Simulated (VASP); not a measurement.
# Electronic density of states of CdSe

Cadmoselite (CdSe) in the hexagonal space group P6₃mc; a = 4.336 Å and c = 7.096 Å. An optB86b-vdW calculation by VASP (9 × 9 × 5 k-points). The cell was relaxed with optB86b-vdW. Zero is the top of the valence band.

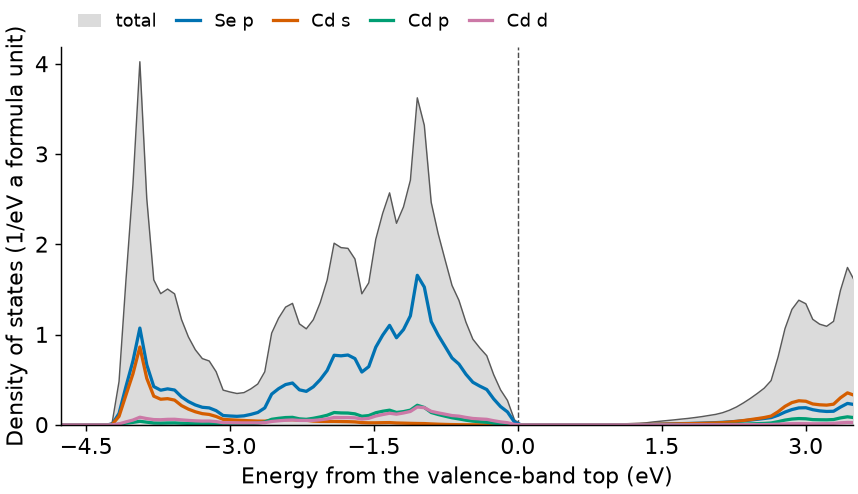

Between 0 and 0.49 eV the mesh has no states: that is the gap. From about −4.2 eV up to zero the filled states follow one another without a break and hold 6 electrons a formula unit; taken together they are mainly Se p (about 40 %). The run's other 12 electrons a formula unit lie deeper. Gaps from optB86b-vdW tend to fall short of measured ones. Just above the gap the states are so sparse that the curve seems empty up to about 1.4 eV. The curves by orbital and the shares of the total count only what lies inside spheres round the atoms; the rest lies between them. Spin–orbit coupling isn't included.

Cost of the run (VASP, SCF and DOS, optB86b-vdW, CdSe, 4 atoms, k-mesh 9×9×5, cutoff 400 eV): 2 min of wall time on 4 MPI ranks of AMD EPYC 7R13 (Zen 3), shared host.
